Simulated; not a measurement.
# ZnS: what the settings do to the optical spectrum, part 2 of 2

Settings are changed, step by step, from a base run on ZnS. The cell comes from an older database entry, whose edges can differ from later determinations, mostly by under a per cent.

DFT, PBE, plane-wave PAW, default files, scalar-relativistic, independent-particle optical response without local fields.

So far. Step 5 (Scissors of 1.2 eV): ε∞ goes from 6.30 to 5.43, the least direct gap goes from 2.11 to 3.31 eV, the onset goes from 2.14 to 3.31 eV and the main peak goes from 5.94 to 7.14 eV, at about the same cost.

The database entry behind the starting cell differs from later determinations by our own check (about 0.1 % short), so it need not match the best structure at ambient conditions.

## (6) Scissors of 1.6 eV (continued)

The Im ε has structure finer than the step of the table below, so its rows give means over 1 eV, whole bins alone (the curve runs from 0 to 14 eV). Peaks (eV: height): base run 6.0: 21.8, 7.4: 10.6; scissors of 1.6 eV 7.5: 21.8, 9.0: 10.6.

The runs together. Table of Im ε by photon energy; means over each step:

```csv
photon energy (eV),base run,scissors of 1.6 eV
1,0,0
2,0.233,0
3,1.24,0
4,3.99,0.633
5,5.55,1.67
6,13.1,5.47
7,7.84,7.86
8,7.35,11.6
9,3.82,8.29
10,2.60,5.62
11,2.10,3.03
12,1.56,2.62
13,1.12,1.70
```

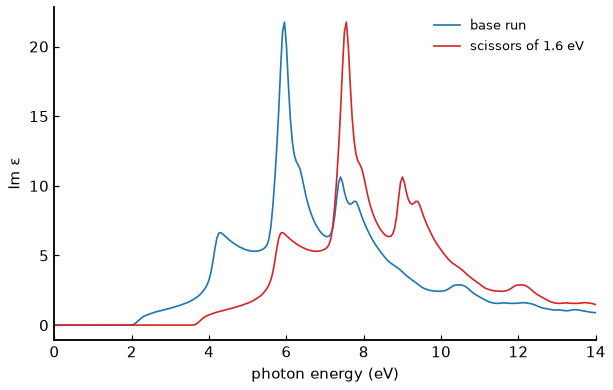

Im ε, plotted against photon energy.

ε∞ goes from 6.30 to 5.20, the least direct gap goes from 2.11 to 3.71 eV, the onset goes from 2.14 to 3.71 eV and the main peak goes from 5.94 to 7.54 eV, at about the same cost.

## (7) Scissors of 2 eV

Input file input.yaml:

```yaml
crystal:
  lattice:
    - [0.0, 2.702, 2.702]
    - [2.702, 0.0, 2.702]
    - [2.702, 2.702, 0.0]
  atoms:
    - { symbol: Zn, position: [0.75, 0.75, 0.75] }
    - { symbol: S, position: [0.0, 0.0, 0.0] }
kpoints:
  mp_grid: { grid: [8, 8, 8] }
scf:
  occupations: { method: fixed }
hamiltonian:
  xc: pbe
  pseudopotentials: { kind: paw }
output:
  optics:
    e_range: [0, 14]
    de: 0.05
    sigma: 0.1
    scissors: 2.0
    nscf_kmesh: { grid: [8, 8, 8] }
    bands: { spectra_wanted_up_to: 14 }
```

Launch:

```sh
$ dft run input.yaml --threads 4 --pin off --max-ram 8192MiB --backend cpu --events-out ev --progress --plain --runs-dir out
```

Numbers of over 12 decimals in the logs are rounded to 6 here.

The program printed:

```text
[...]
Crystal: 2 atoms, lattice volume = 39.454 Å³
Basis set: ecut = 420 eV, 749 PW (Γ)
Bands: 13, of which v1, the nominal top of the filled ones, is band 9 counted from 1 (8 counted from 0)
[...]
k-points: 29 of 512 (time reversal used)
[...]
SCF 1 converged in 8 iterations: F = -4222.729904 eV  dr2 = 3.71e-12
[...]
SCF converged after 8 iterations
Free energy (F): -4222.729904 eV
[...]
Fermi energy:    5.786927 eV
[...]
(head of the table of spectra)
# eps_inf(xx yy zz) = 5.001916 5.001916 5.001916
# eps_inf_bands = all
# eps_inf_summed_bands(xx yy zz) = 4.916553 4.916553 4.916553
# eps_inf_completed(xx yy zz) = 5.001916 5.001916 5.001916
# k_sum = mesh_cells
# eps2_relative_error = 0.0016
# eps_inf_relative_error = 0.0042
# f_sum_n_eff(xx yy zz) = 8.109274 8.109274 8.109274 of n_electrons = 18.000000
# f_sum_n_eff_momentum_only(xx yy zz) = 9.010444 9.010444 9.010444
# n_bands = 21
# n_bands_set_by = photon_energy
# valid_up_to_ev = 21.813873
# evaluated_top_ev = 40.950000
# all_electron_strengths = true
# band_completion = completed
# lanczos_steps = 7
# wanted_up_to_ev = 14.000000
# change_inside_cells = 0.0001 (estimated)
```

Run time: 8.2 s. Hardware: 4 threads of Intel Xeon at 2.50GHz (Skylake/Cascade Lake), shared host; peak memory 0.51 GiB.

Read-outs, printed or worked out from the files:

| Property | Result |
| --- | --- |
| electronic dielectric constant ε∞, mean over x, y and z (by symmetry where fewer were run) | 5.002 |
| absorption onset, first axis (α over 10⁴ cm⁻¹, or the direct gap if that lies higher) | 4.109 eV |
| main peak of Im epsilon, first axis | 7.940 eV |
| least direct gap on the mesh | 4.109 eV |
| spectra valid up to | 21.81 eV |

The Im ε has structure finer than the step of the table below, so its rows give means over 1 eV, whole bins alone (the curve runs from 0 to 14 eV). Peaks (eV: height): base run 6.0: 21.8, 7.4: 10.6; scissors of 2 eV 8.0: 21.8, 9.4: 10.6.

The runs together. Table of Im ε by photon energy; means over each step:

```csv
photon energy (eV),base run,scissors of 2 eV
1,0,0
2,0.233,0
3,1.24,0
4,3.99,0.232
5,5.55,1.24
6,13.1,3.99
7,7.84,5.55
8,7.35,13.1
9,3.82,7.84
10,2.60,7.35
11,2.10,3.82
12,1.56,2.60
13,1.12,2.10
```

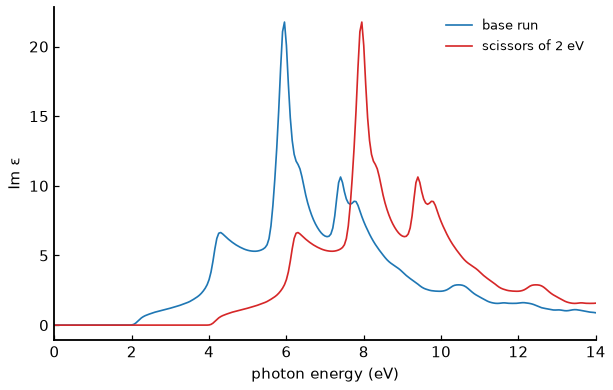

Im ε, plotted against photon energy.

ε∞ goes from 6.30 to 5.00, the least direct gap goes from 2.11 to 4.11 eV, the onset goes from 2.14 to 4.11 eV and the main peak goes from 5.94 to 7.94 eV, at about the same cost.

## (8) Cost and result

Times are for 4 threads of Intel Xeon at 2.50GHz (Skylake/Cascade Lake), shared host. The series side by side:

```csv
no.,run,least direct gap on the mesh (eV),"absorption onset, first axis (α over 10⁴ cm⁻¹, or the direct gap if that lies higher) (eV)","electronic dielectric constant ε∞, mean over x, y and z (by symmetry where fewer were run)","main peak of Im epsilon, first axis (eV)",time,memory (GiB)
1,spectrum,2.109,2.145,6.304,5.940,7 s,0.51
2,scissors of 0.4 eV,2.509,2.529,5.971,6.340,7.4 s,0.51
3,scissors of 0.8 eV,2.909,2.917,5.682,6.740,7.9 s,0.51
4,scissors of 1.2 eV,3.309,3.309,5.428,7.140,7.9 s,0.51
5,scissors of 1.6 eV,3.709,3.709,5.203,7.540,8.5 s,0.50
6,scissors of 2 eV,4.109,4.109,5.002,7.940,8.2 s,0.51
```

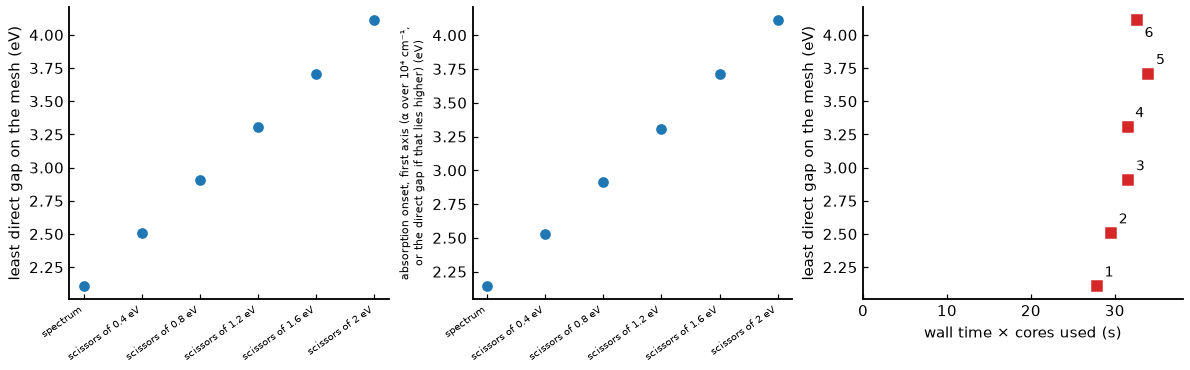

The series as plots; the last panel sets the first result against cost, with the runs numbered as in the table.

## (9) What came out

| Quantity | Value |
| --- | --- |
| electronic dielectric constant ε∞, mean over x, y and z (by symmetry where fewer were run) (independent particles) | 6.30 |
| absorption onset, first axis (α over 10⁴ cm⁻¹, or the direct gap if that lies higher) | 2.14 eV |
| main peak of Im epsilon, first axis | 5.94 eV |
| photocurrent from vertical transitions in a film 500 nm thick on a perfect mirror (two passes), AM1.5G, no front reflection, all carriers collected | 11.3 mA/cm² |

**Reading.** ε∞ moves most in “scissors of 2 eV” (-21 %), “scissors of 1.6 eV” (-17 %) and “scissors of 1.2 eV” (-14 %). The absorption coefficient passes 10⁴ cm⁻¹ at 2.14 eV, inside the visible range. Across the runs of step 8 the least direct gap on the mesh runs from 2.11 eV (spectrum) to 4.11 eV (scissors of 2 eV). Excitons and phonon-assisted transitions are missing, and so are local fields; PBE gaps are as a rule too small, which pulls the onset down and ε∞ up. In the base run ε includes the program's bounded estimate of what the bands above those summed add.

[Logs are printed without paths, hosts, clocks, repeated set-up lines and the standing remarks that a program may print on its own settings, such as how far it seeks lower states.]

[Hosts, paths, dates, database ids (printed as entryN), source tags and the programs' standing remarks are cut or masked in the printed files.]
